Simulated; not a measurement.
# SiO (triplet): one geometry, many settings

What do other methods and options give for SiO (triplet) at this geometry, and how long do they take?

Computed with an electronic-structure code, Gaussian basis. Level: the settings change from run to run.

14 further runs of the same task are left out: 4 that didn't finish, 10 set aside as unsound or not needed.

## Step 1: What is computed

The geometry is a PBE0/def2-TZVPD stationary point (not a proven minimum) of the parent state, kept for this charge and spin.

2 atoms, charge 0, spin multiplicity 3.

Atoms are counted from 1 here; the program's logs count them from 0.

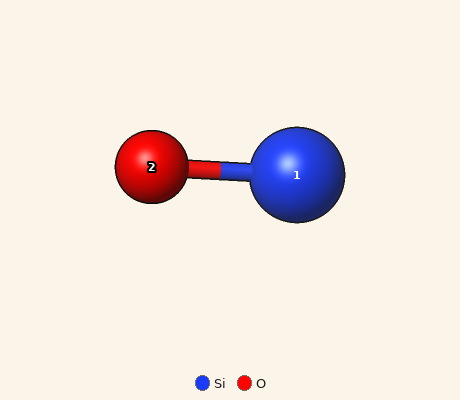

The geometry (silicon blue, oxygen red); atoms are numbered from 1 in the order of the file.

## Step 2: CCSD on UHF/STO-3G

in.yaml

```yaml
crystal:
  periodic: [false, false, false]
  atoms:
    - {symbol: Si, position_ang: [0.000000, 0.000000, 0.000000]}
    - {symbol: O, position_ang: [0.000000, 0.000000, 1.560700]}
basis:
  gaussian: {orbitals: STO-3G}
magnetization: {spin_polarized: true, initial_magnetization: 2}
correlation: {method: ccsd, electrons: valence}
accuracy: high
scf: {lower_state_search: off}
```

Run with:

```sh
dft run in.yaml --threads 1 --pin off --events-out ev --progress --plain --max-ram 2393MiB
```

Output:

```text
Functional definition: HF
  name "HF"
  cite "Fock, Z. Phys. 61, 126 (1930) doi:10.1007/BF01340294"
  parent pbe
  exchange = exact_x
  correlation = 0
these checks for a lower state are left out or cut short: stability, starts, cluster_reference, orbital_swaps, neighbouring_geometries, increment
224 factors; integrals over basis functions are off by at most 3.5e-8 eV
mean field evaluation 1: about -9773.3491 eV, gradient 1.6e1 eV
mean field evaluation 2: about -9773.3828 eV, gradient 1.6e1 eV
mean field evaluation 4: about -9775.9544 eV, gradient 2.4e0 eV
mean field evaluation 8: about -9776.2318 eV, gradient 5.1e-2 eV
mean field -9776.23194381 eV, -359.2698973671 hartree, gradient 2.9e-8 eV, S^2 2.010783; 0 other end points of the search recorded, 0 dependent functions left out
6 core orbitals not correlated: weight in the atoms' cores, before any rotation towards them, 1.000 or more for the frozen orbitals, at most 0.000 for the correlated occupied ones
reference -9776.23194381 eV, -359.2698973671 hartree; 6, 4 occupied and 2, 4 virtual orbitals, 224 factors
second order -1.44632262 eV of doubles, -0.00000000 eV of singles
cycle   1  -1.55301573 eV  change   -1.1e-1 eV  update   1.2e-1
cycle   2  -1.81613225 eV  change   -2.6e-1 eV  update   6.2e-2
cycle   3  -2.08446952 eV  change   -2.7e-1 eV  update   5.1e-2
cycle   4  -2.25073211 eV  change   -1.7e-1 eV  update   2.7e-2
cycle   5  -2.29229104 eV  change   -4.2e-2 eV  update   8.7e-3
cycle   6  -2.28588059 eV  change    6.4e-3 eV  update   4.3e-3
cycle   7  -2.29381902 eV  change   -7.9e-3 eV  update   1.9e-3
cycle   8  -2.29581760 eV  change   -2.0e-3 eV  update   8.1e-4
cycle   9  -2.29556507 eV  change    2.5e-4 eV  update   3.1e-4
cycle  10  -2.29581645 eV  change   -2.5e-4 eV  update   1.5e-4
cycle  11  -2.29574791 eV  change    6.9e-5 eV  update   7.7e-5
cycle  12  -2.29573831 eV  change    9.6e-6 eV  update   4.6e-5
cycle  13  -2.29579307 eV  change   -5.5e-5 eV  update   2.1e-5
cycle  14  -2.29580953 eV  change   -1.6e-5 eV  update   7.6e-6
cycle  15  -2.29580270 eV  change    6.8e-6 eV  update   3.7e-6
cycle  16  -2.29579650 eV  change    6.2e-6 eV  update   1.6e-6
cycle  17  -2.29579717 eV  change   -6.7e-7 eV  update   4.8e-7
cycle  18  -2.29579673 eV  change    4.4e-7 eV  update   2.0e-7
cycle  19  -2.29579698 eV  change   -2.4e-7 eV  update   1.2e-7
cycle  20  -2.29579712 eV  change   -1.5e-7 eV  update   6.8e-8
cycle  21  -2.29579719 eV  change   -7.0e-8 eV  update   6.0e-8
cycle  22  -2.29579692 eV  change    2.8e-7 eV  update   8.8e-8
cycle  23  -2.29579689 eV  change    3.0e-8 eV  update   5.0e-8
cycle  24  -2.29579680 eV  change    8.6e-8 eV  update   2.1e-8
cycle  25  -2.29579674 eV  change    5.6e-8 eV  update   1.1e-8
cycle  26  -2.29579675 eV  change   -1.7e-9 eV  update   5.0e-9
cycle  27  -2.29579674 eV  change    1.1e-9 eV  update   2.8e-9
cycle  28  -2.29579675 eV  change  -4.9e-10 eV  update   1.2e-9
Total energy: -9778.52774056 eV, -359.3542663413 hartree
Checks for a lower state left out: stability, starts, cluster_reference, orbital_swaps, neighbouring_geometries, increment
```

Run time: 0.18 s. Hardware: 1 thread of Arm Neoverse V2, shared host.

From the report: ⟨S²⟩ of the determinant 2.011 (pure triplet: 2.00); correlation -2.2958 eV; T1 0.082; largest double amplitude 0.18.

## Step 3: HF/aug-cc-pVDZ

in.yaml

```yaml
crystal:
  periodic: [false, false, false]
  atoms:
    - {symbol: Si, position_ang: [0.000000, 0.000000, 0.000000]}
    - {symbol: O, position_ang: [0.000000, 0.000000, 1.560700]}
basis:
  gaussian: {orbitals: aug-cc-pVDZ, point_charges: [{charge: 1.00, position_ang: [4.128, 0.180, 0.757]}]}
magnetization: {spin_polarized: false, initial_magnetization: 2}
hamiltonian: {xc: hf}
output: {orbitals: {seedname: orbitals}}
```

Same command.

Output:

```text
Functional definition: HF
  name "HF"
  cite "Fock, Z. Phys. 61, 126 (1930) doi:10.1007/BF01340294"
  parent pbe
  exchange = exact_x
  correlation = 0
499 factors; integrals over basis functions are off by at most 1.1e-3 eV
mean field evaluation 1: about -9891.5669 eV, gradient 3.9e1 eV
mean field evaluation 2: about -9891.5678 eV, gradient 3.9e1 eV
mean field evaluation 4: about -9895.9835 eV, gradient 4.8e0 eV
mean field evaluation 8: about -9896.1244 eV, gradient 4.9e-1 eV
mean field evaluation 16: about -9896.1471 eV, gradient 1.6e-1 eV
mean field evaluation 32: about -9896.0643 eV, gradient 3.6e-1 eV
mean field evaluation 64: about -9895.8836 eV, gradient 3.0e-1 eV
mean field evaluation 96: about -9896.7493 eV, gradient 7.0e-1 eV
mean field evaluation 128: about -9896.5334 eV, gradient 8.1e-1 eV
mean field evaluation 160: about -9895.7646 eV, gradient 1.9e1 eV
mean field evaluation 192: about -9895.8596 eV, gradient 5.1e-1 eV
mean field evaluation 224: about -9895.9531 eV, gradient 5.8e0 eV
mean field evaluation 256: about -9893.3136 eV, gradient 3.3e0 eV
mean field evaluation 288: about -9896.7473 eV, gradient 5.2e-1 eV
mean field evaluation 320: about -9896.7684 eV, gradient 4.0e-1 eV
mean field evaluation 352: about -9896.8226 eV, gradient 2.8e-1 eV
mean field evaluation 384: about -9896.5502 eV, gradient 9.0e-1 eV
mean field evaluation 416: about -9896.5998 eV, gradient 8.3e-1 eV
mean field evaluation 448: about -9896.1384 eV, gradient 4.2e-1 eV
mean field evaluation 480: about -9896.5431 eV, gradient 1.8e-3 eV
mean field -9896.82338734 eV, -363.7015511769 hartree, gradient 3.7e-6 eV, S^2 2.000000; 6 other end points of the search recorded, 0 dependent functions left out
reference -9896.82338734 eV, -363.7015511769 hartree; 12, 10 occupied and 38, 40 virtual orbitals, 499 factors
Total energy: -9896.82338734 eV, -363.7015511769 hartree
```

It took 1.9 s on 1 thread of Arm Neoverse V2, shared host.

## Step 4: CASCI(4,4)/def2-SVP

in.yaml

```yaml
crystal:
  periodic: [false, false, false]
  atoms:
    - {symbol: Si, position_ang: [0.000000, 0.000000, 0.000000]}
    - {symbol: O, position_ang: [0.000000, 0.000000, 1.560700]}
basis:
  gaussian: {orbitals: def2-SVP}
magnetization: {spin_polarized: false, initial_magnetization: 2}
correlation: {active_space: {window: {electrons: 4, orbitals: 4}, fixed_orbitals: true}}
```

Same command.

Output:

```text
Functional definition: HF
  name "HF"
  cite "Fock, Z. Phys. 61, 126 (1930) doi:10.1007/BF01340294"
  parent pbe
  exchange = exact_x
  correlation = 0
294 factors; integrals over basis functions are off by at most 6.0e-4 eV
mean field evaluation 1: about -9887.2614 eV, gradient 3.7e1 eV
mean field evaluation 2: about -9887.2626 eV, gradient 3.7e1 eV
mean field evaluation 4: about -9890.9695 eV, gradient 4.3e0 eV
mean field evaluation 8: about -9891.0529 eV, gradient 2.3e-1 eV
mean field evaluation 16: about -9891.0664 eV, gradient 6.4e-2 eV
mean field evaluation 32: about -9889.2129 eV, gradient 2.6e1 eV
mean field evaluation 64: about -9888.4091 eV, gradient 2.9e1 eV
mean field evaluation 96: about -9891.6720 eV, gradient 4.8e-1 eV
mean field evaluation 128: about -9891.4913 eV, gradient 3.9e0 eV
mean field evaluation 160: about -9891.6093 eV, gradient 3.1e-1 eV
mean field evaluation 192: about -9891.9770 eV, gradient 1.7e-1 eV
mean field evaluation 224: about -9891.0698 eV, gradient 1.5e0 eV
mean field -9891.97902448 eV, -363.5235241254 hartree, gradient 2.2e-6 eV, S^2 2.000000; 22 other end points of the search recorded, 0 dependent functions left out
reference -9891.97902448 eV, -363.5235241254 hartree; 12, 10 occupied and 20, 22 virtual orbitals, 294 factors
state -9892.16546732 eV, -363.5303757734 hartree
Total energy: -9892.16546732 eV, -363.5303757734 hartree
```

It took 0.9 s on 1 thread of Arm Neoverse V2, shared host.

From the report: 10 determinants; active occupations 1.97, 1.00, 1.00, 0.03.

## Step 5: CCSD(T) on ROHF/aug-cc-pVDZ

in.yaml

```yaml
crystal:
  periodic: [false, false, false]
  atoms:
    - {symbol: Si, position_ang: [0.000000, 0.000000, 0.000000]}
    - {symbol: O, position_ang: [0.000000, 0.000000, 1.560700]}
basis:
  gaussian: {orbitals: aug-cc-pVDZ}
magnetization: {spin_polarized: false, initial_magnetization: 2}
correlation: {method: ccsd_t, electrons: valence}
```

The command is unchanged.

Output:

```text
Functional definition: HF
  name "HF"
  cite "Fock, Z. Phys. 61, 126 (1930) doi:10.1007/BF01340294"
  parent pbe
  exchange = exact_x
  correlation = 0
499 factors; integrals over basis functions are off by at most 1.1e-3 eV
mean field evaluation 1: about -9891.5896 eV, gradient 3.9e1 eV
mean field evaluation 2: about -9891.5904 eV, gradient 3.9e1 eV
mean field evaluation 4: about -9895.7279 eV, gradient 5.0e0 eV
mean field evaluation 8: about -9895.8733 eV, gradient 6.9e-1 eV
mean field evaluation 16: about -9895.8982 eV, gradient 1.4e-6 eV
mean field evaluation 32: about -9896.5607 eV, gradient 5.4e-4 eV
mean field evaluation 64: about -9895.8984 eV, gradient 1.7e-2 eV
mean field evaluation 96: about -9896.5607 eV, gradient 4.0e-6 eV
mean field evaluation 128: about -9896.1621 eV, gradient 2.7e0 eV
mean field evaluation 160: about -9896.2152 eV, gradient 2.3e-2 eV
mean field evaluation 192: about -9895.8982 eV, gradient 3.1e-4 eV
mean field evaluation 224: about -9891.4486 eV, gradient 8.1e-1 eV
mean field evaluation 256: about -9891.4024 eV, gradient 2.9e0 eV
mean field evaluation 288: about -9896.2150 eV, gradient 1.4e-1 eV
mean field evaluation 320: about -9896.5603 eV, gradient 2.2e-1 eV
mean field evaluation 352: about -9896.2148 eV, gradient 2.4e-1 eV
mean field evaluation 384: about -9893.0855 eV, gradient 7.8e-2 eV
mean field evaluation 416: about -9892.3039 eV, gradient 2.5e0 eV
mean field evaluation 448: about -9891.5068 eV, gradient 1.5e-2 eV
mean field evaluation 480: about -9891.4678 eV, gradient 6.7e-1 eV
mean field evaluation 512: about -9890.4773 eV, gradient 1.0e0 eV
mean field evaluation 544: about -9890.4203 eV, gradient 3.7e-3 eV
mean field evaluation 576: about -9890.4355 eV, gradient 2.0e-3 eV
mean field evaluation 608: about -9889.3568 eV, gradient 9.9e-4 eV
mean field evaluation 640: about -9895.8844 eV, gradient 6.4e-1 eV
mean field evaluation 672: about -9891.4403 eV, gradient 6.4e-3 eV
mean field evaluation 704: about -9896.5580 eV, gradient 5.3e-1 eV
mean field evaluation 736: about -9896.2152 eV, gradient 1.1e-6 eV
mean field -9896.56074902 eV, -363.6918993965 hartree, gradient 6.1e-7 eV, S^2 2.000000; 11 other end points of the search recorded, 0 dependent functions left out
mean field evaluation 768: about -9896.7614 eV, gradient 1.3e0 eV
mean field evaluation 800: about -9896.3106 eV, gradient 2.8e0 eV
mean field evaluation 832: about -9896.4481 eV, gradient 8.1e-5 eV
determinant -9896.56074902 eV, -363.6918993965 hartree, with singles and doubles -9903.14150597 eV, -363.9337377542 hartree
determinant -9896.21517371 eV, -363.6791997382 hartree, with singles and doubles -9902.78460570 eV, -363.9206219108 hartree
determinant -9895.89815190 eV, -363.6675494018 hartree, with singles and doubles -9903.43992837 eV, -363.9447045750 hartree
determinant -9893.08587114 eV, -363.5641999900 hartree, with singles and doubles -9899.92155881 eV, -363.8154068783 hartree
determinant -9896.56074902 eV, -363.6918993965 hartree, with singles and doubles -9903.14694231 eV, -363.9339375358 hartree
determinant -9895.89815190 eV, -363.6675494018 hartree, with singles and doubles -9903.45627775 eV, -363.9453054035 hartree
mean field evaluation 864: about -9895.8982 eV, gradient 1.0e-4 eV
6 core orbitals not correlated: weight in the atoms' cores, before any rotation towards them, 1.000 or more for the frozen orbitals, at most 0.000 for the correlated occupied ones
reference -9895.89815190 eV, -363.6675494018 hartree; 6, 4 occupied and 38, 40 virtual orbitals, 499 factors
second order -7.42482117 eV of doubles, -0.08052367 eV of singles
cycle   1  -7.55812821 eV  change   -2.4e-6 eV  update   4.3e-6
perturbative correction -0.39168409 eV, -0.0143941247 hartree
Total energy: -9903.84796420 eV, -363.9596996152 hartree
```

It took 7 s on 1 thread of Arm Neoverse V2, shared host.

From the report: correlation -7.9498 eV; T1 0.049; largest double amplitude 0.07.

## Step 6: BCCD(T)/aug-cc-pVDZ

in.yaml

```yaml
crystal:
  periodic: [false, false, false]
  atoms:
    - {symbol: Si, position_ang: [0.000000, 0.000000, 0.000000]}
    - {symbol: O, position_ang: [0.000000, 0.000000, 1.560700]}
basis:
  gaussian: {orbitals: aug-cc-pVDZ}
magnetization: {spin_polarized: true, initial_magnetization: 2}
hamiltonian: {xc: {name: PBE0}}
correlation: {method: bccd_t, electrons: outside_noble_gas}
scf: {lower_state_search: off}
output: {forces: true}
```

The command is unchanged.

Output:

```text
Functional definition: PBE0
  name "PBE0"
  cite "Adamo & Barone, J. Chem. Phys. 110, 6158 (1999) doi:10.1063/1.478522"
  cite "Perdew, Burke & Ernzerhof, Phys. Rev. Lett. 77, 3865 (1996) doi:10.1103/PhysRevLett.77.3865"
  parent pbe
  parameter a = 0.25
  parameter kappa = 0.804
  parameter beta = 0.06672455060314922
  exchange = (1 - a)*pbe_x(kappa = kappa, mu = beta*pi^2/3) + a*exact_x
  correlation = pbe_c(beta = beta)
these checks for a lower state are left out or cut short: starts, cluster_reference, orbital_swaps, neighbouring_geometries, increment
499 factors; integrals over basis functions are off by at most 1.1e-3 eV
mean field evaluation 1: about -9907.1918 eV, gradient 4.3e1 eV
mean field evaluation 2: about -9907.2240 eV, gradient 4.3e1 eV
mean field evaluation 4: about -9914.5493 eV, gradient 9.1e0 eV
mean field evaluation 8: about -9915.2548 eV, gradient 1.0e-1 eV
mean field evaluation 16: about -9915.2588 eV, gradient 6.9e-4 eV
mean field -9915.25883170 eV, -364.3790412611 hartree, gradient 3.5e-6 eV, S^2 2.009373; 0 other end points of the search recorded, 0 dependent functions left out
6 core orbitals not correlated: weight in the atoms' cores, before any rotation towards them, 1.000 or more for the frozen orbitals, at most 0.000 for the correlated occupied ones
reference -9895.74119550 eV, -363.6617813604 hartree; 6, 4 occupied and 38, 40 virtual orbitals, 499 factors
second order -7.79622036 eV of doubles, -0.26200596 eV of singles
cycle   1  -7.04410616 eV  change     1.0e0 eV  update   1.6e-1
cycle   2  -7.51662350 eV  change   -4.7e-1 eV  update   1.0e-1
cycle   3  -7.61932636 eV  change   -1.0e-1 eV  update   2.6e-2
cycle   4  -7.63316120 eV  change   -1.4e-2 eV  update   1.1e-2
cycle   5  -7.63230748 eV  change    8.5e-4 eV  update   4.4e-3
cycle   6  -7.63068644 eV  change    1.6e-3 eV  update   3.0e-3
cycle   7  -7.62753424 eV  change    3.2e-3 eV  update   1.8e-3
cycle   8  -7.62670392 eV  change    8.3e-4 eV  update   1.0e-3
cycle   9  -7.62674421 eV  change   -4.0e-5 eV  update   4.5e-4
cycle  10  -7.62654173 eV  change    2.0e-4 eV  update   1.8e-4
cycle  11  -7.62644370 eV  change    9.8e-5 eV  update   7.9e-5
cycle  12  -7.62647453 eV  change   -3.1e-5 eV  update   4.0e-5
cycle  13  -7.62646738 eV  change    7.1e-6 eV  update   2.3e-5
cycle  14  -7.62645057 eV  change    1.7e-5 eV  update   1.2e-5
cycle  15  -7.62646595 eV  change   -1.5e-5 eV  update   5.8e-6
cycle  16  -7.62646395 eV  change    2.0e-6 eV  update   3.3e-6
cycle  17  -7.62646391 eV  change    3.7e-8 eV  update   1.8e-6
cycle  18  -7.62646421 eV  change   -3.0e-7 eV  update   1.0e-6
cycle  19  -7.62646324 eV  change    9.8e-7 eV  update   5.2e-7
cycle  20  -7.62646317 eV  change    6.6e-8 eV  update   2.2e-7
perturbative correction -0.42716597 eV, -0.0156980597 hartree
the calculation of the forces begins
Total energy: -9903.79482464 eV, -363.9577467722 hartree
Atom 0 at     0.000000     0.000000     0.000000 Å, force     0.000000    -0.000000    -2.649403 eV/Å
Atom 1 at     0.000000     0.000000     1.560700 Å, force     0.000000    -0.000000     2.649403 eV/Å
Dipole moment:    -0.000000     0.000000    -0.541220 e Å
Checks for a lower state left out: starts, cluster_reference, orbital_swaps, neighbouring_geometries, increment
```

It took 7.5 s on 1 thread of Arm Neoverse V2, shared host.

From the report: ⟨S²⟩ of the determinant 2.009 (pure triplet: 2.00); correlation -8.0536 eV; largest double amplitude 0.07.

## Step 7: BCCD on ROHF/6-31G

in.yaml

```yaml
crystal:
  periodic: [false, false, false]
  atoms:
    - {symbol: Si, position_ang: [0.000000, 0.000000, 0.000000]}
    - {symbol: O, position_ang: [0.000000, 0.000000, 1.560700]}
basis:
  gaussian: {orbitals: 6-31G}
magnetization: {spin_polarized: false, initial_magnetization: 2}
correlation: {method: bccd, electrons: outside_noble_gas}
```

Launched as before.

Output:

```text
Functional definition: HF
  name "HF"
  cite "Fock, Z. Phys. 61, 126 (1930) doi:10.1007/BF01340294"
  parent pbe
  exchange = exact_x
  correlation = 0
216 factors; integrals over basis functions are off by at most 1.3e-4 eV
mean field evaluation 1: about -9889.1365 eV, gradient 3.6e1 eV
mean field evaluation 2: about -9889.2123 eV, gradient 3.6e1 eV
mean field evaluation 4: about -9893.1421 eV, gradient 3.1e0 eV
mean field evaluation 8: about -9893.2895 eV, gradient 1.4e0 eV
mean field evaluation 16: about -9893.5037 eV, gradient 4.0e-1 eV
mean field evaluation 32: about -9893.5395 eV, gradient 4.8e-1 eV
mean field evaluation 64: about -9892.9712 eV, gradient 6.3e0 eV
mean field evaluation 96: about -9893.5077 eV, gradient 1.9e-6 eV
mean field evaluation 128: about -9890.8898 eV, gradient 2.5e1 eV
mean field evaluation 160: about -9894.2766 eV, gradient 8.2e-5 eV
mean field evaluation 192: about -9890.8898 eV, gradient 2.5e1 eV
mean field evaluation 224: about -9888.5802 eV, gradient 6.8e0 eV
mean field evaluation 256: about -9893.5065 eV, gradient 2.6e-1 eV
mean field evaluation 288: about -9893.8972 eV, gradient 2.5e-3 eV
mean field evaluation 320: about -9893.0226 eV, gradient 8.4e0 eV
mean field evaluation 352: about -9880.7319 eV, gradient 4.7e1 eV
mean field evaluation 384: about -9889.3121 eV, gradient 4.5e-4 eV
mean field evaluation 416: about -9888.9197 eV, gradient 5.3e-2 eV
mean field evaluation 448: about -9889.3969 eV, gradient 1.2e1 eV
mean field evaluation 480: about -9893.8968 eV, gradient 2.1e-1 eV
mean field evaluation 512: about -9889.3121 eV, gradient 6.8e-3 eV
mean field evaluation 544: about -9892.8433 eV, gradient 7.5e0 eV
mean field evaluation 576: about -9888.9197 eV, gradient 9.4e-3 eV
mean field evaluation 608: about -9888.2032 eV, gradient 6.7e-3 eV
mean field evaluation 640: about -9886.6969 eV, gradient 5.1e-2 eV
mean field evaluation 672: about -9888.9197 eV, gradient 7.4e-3 eV
mean field evaluation 704: about -9894.2765 eV, gradient 3.7e-2 eV
mean field evaluation 736: about -9893.5063 eV, gradient 4.0e-1 eV
mean field evaluation 768: about -9894.1366 eV, gradient 4.7e0 eV
mean field evaluation 800: about -9893.2113 eV, gradient 1.4e0 eV
mean field evaluation 832: about -9894.2765 eV, gradient 5.6e-2 eV
mean field evaluation 864: about -9885.5235 eV, gradient 1.1e-1 eV
mean field -9894.27655282 eV, -363.6079567348 hartree, gradient 8.1e-7 eV, S^2 2.000000; 18 other end points of the search recorded, 0 dependent functions left out
mean field evaluation 896: about -9893.5588 eV, gradient 9.1e-1 eV
mean field evaluation 928: about -9893.9748 eV, gradient 4.6e-2 eV
mean field evaluation 960: about -9894.3231 eV, gradient 7.6e-1 eV
mean field evaluation 992: about -9894.3308 eV, gradient 1.1e-1 eV
mean field evaluation 1024: about -9893.5164 eV, gradient 3.0e0 eV
determinant -9894.27655282 eV, -363.6079567348 hartree, with singles and doubles -9897.77725699 eV, -363.7366052399 hartree
determinant -9893.89721371 eV, -363.5940162795 hartree, with singles and doubles -9897.38428330 eV, -363.7221637233 hartree
determinant -9893.50767312 eV, -363.5797009270 hartree, with singles and doubles -9898.14129880 eV, -363.7499835299 hartree
determinant -9887.53628269 eV, -363.3602563759 hartree, with singles and doubles -9893.04651028 eV, -363.5627535049 hartree
determinant -9894.27655282 eV, -363.6079567348 hartree, with singles and doubles -9897.80134542 eV, -363.7374904733 hartree
determinant -9893.50767312 eV, -363.5797009270 hartree, with singles and doubles -9898.16065602 eV, -363.7506948946 hartree
6 core orbitals not correlated: weight in the atoms' cores, before any rotation towards them, 1.000 or more for the frozen orbitals, at most 0.000 for the correlated occupied ones
reference -9893.50767312 eV, -363.5797009270 hartree; 6, 4 occupied and 10, 12 virtual orbitals, 216 factors
second order -3.69058274 eV of doubles, -0.08408978 eV of singles
cycle   1  -4.41466680 eV  change    2.4e-1 eV  update   9.7e-2
cycle   2  -4.59745742 eV  change   -1.8e-1 eV  update   4.8e-2
cycle   3  -4.58662071 eV  change    1.1e-2 eV  update   1.7e-2
cycle   4  -4.55687377 eV  change    3.0e-2 eV  update   1.1e-2
cycle   5  -4.55299751 eV  change    3.9e-3 eV  update   6.4e-3
cycle   6  -4.55280637 eV  change    1.9e-4 eV  update   4.0e-3
cycle   7  -4.54905670 eV  change    3.7e-3 eV  update   1.8e-3
cycle   8  -4.54846450 eV  change    5.9e-4 eV  update   8.5e-4
cycle   9  -4.54862451 eV  change   -1.6e-4 eV  update   3.7e-4
cycle  10  -4.54861030 eV  change    1.4e-5 eV  update   1.8e-4
cycle  11  -4.54870435 eV  change   -9.4e-5 eV  update   8.2e-5
cycle  12  -4.54867439 eV  change    3.0e-5 eV  update   3.8e-5
cycle  13  -4.54871012 eV  change   -3.6e-5 eV  update   1.9e-5
cycle  14  -4.54870586 eV  change    4.3e-6 eV  update   1.1e-5
WARN: the results are in doubt because among natural orbitals full CI differs from the method by -0.258 eV
Total energy: -9898.05637898 eV, -363.7468627840 hartree
In doubt: among natural orbitals full CI differs from the method by -0.258 eV
```

Wall time 1.3 s (1 thread of Arm Neoverse V2, shared host).

From the report: correlation -4.5487 eV; largest double amplitude 0.11. Mind the lines of doubt at the end of the log.

(Continued in part 2 of 2.)
